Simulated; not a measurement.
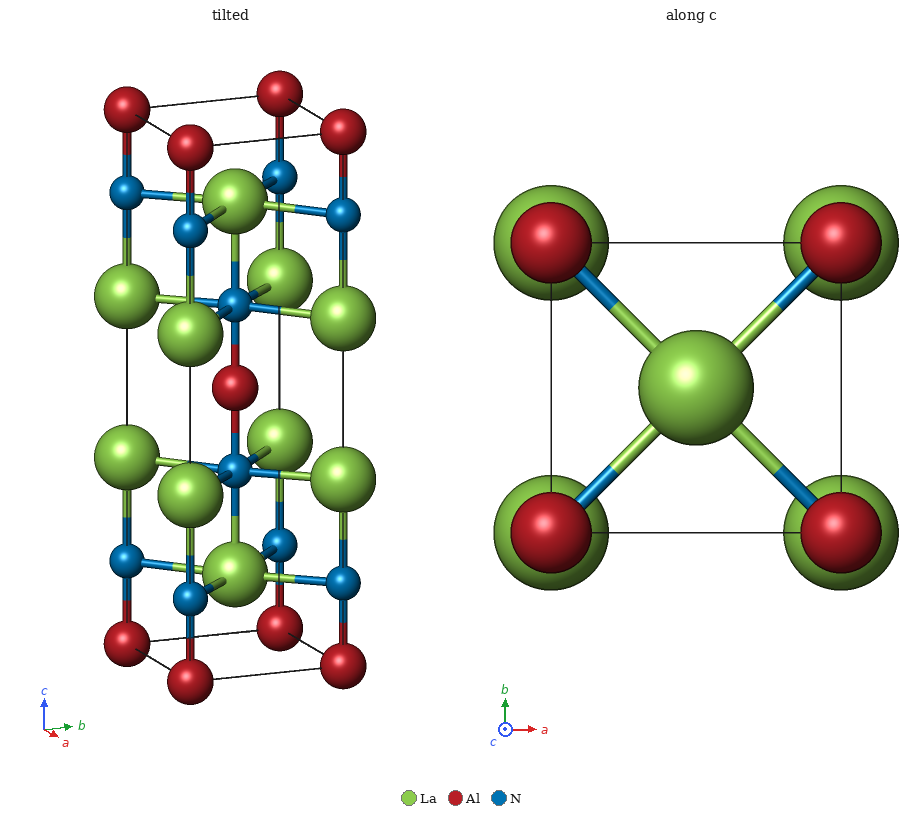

Ball-and-stick representation of a periodic structure, projected slightly off an axis and along the c axis. Thin lines show the conventional unit cell, with boundary atoms drawn in all their periodic places. Cell: a = 3.80 Å, b = 3.80 Å, c = 12.65 Å, α = 90.00°, β = 90.00°, γ = 90.00°.

Provenance: a structure type filled with these elements by a generator (whether the compound takes this form wasn't checked). Earlier steps of the study, as a rule a relaxation of our own, may have changed the cell and positions, so they can lie some per cent off the listed ones. The program was used for an electronic-structure calculation on it.

Q: Summary of the structure:

A: It has the composition La₂AlN₂. The symmetry is that of I4/mmm (No. 139), on a body-centred tetragonal lattice. Cell content: 4 La, 2 Al, 4 N, that is 2 formula units. Around each La lie five N in a distorted square pyramidal arrangement at about 2.5 to 2.7 Å. Each Al atom is coordinated by two N in a linear arrangement at about 2.0 Å. The N atoms are each bonded to five La and one Al in a distorted octahedral arrangement (about 2.5 to 2.7 Å to La, 2.0 Å to Al). The bonds build a three-dimensional framework.

Theory: DFT PBE, scalar-relativistic, plane waves, PAW. Numerical settings: an energy cutoff of 420 eV, k-points about 0.17 Å⁻¹ apart, Gaussian smearing of 0.1 eV, no spin polarisation.

Q: Is it conducting or gapped at this level?

A: A metal: bands cross the Fermi level.

Q: What does a Bader analysis give?

A: La +1.53 e; Al +0.80 e; N -1.93 e.

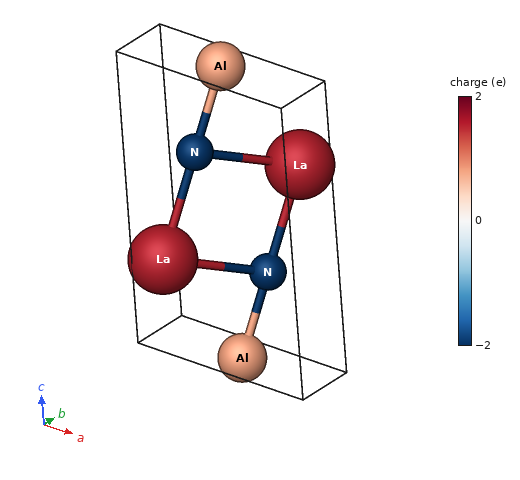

The atoms coloured by those charges. The run's cell of 5 atoms is drawn in a reduced setting, so axes and origin can differ from the first picture.

Q: Has the structure come to rest?

A: Yes. The largest force is 0.01 eV/Å. The pressure is 0.0 GPa, close to zero.

The PBE single point behind this (5 atoms in its input) took 4.6 min of wall time on one thread of Intel Xeon at 2.5 GHz (Skylake/Cascade Lake), with a peak memory of 0.97 GiB. The command was `dft run input.yaml --threads 1 --pin off --max-ram 2560MiB --backend cpu --events-out ev --progress --plain --runs-dir out`. The host was shared, and the program was a development build.
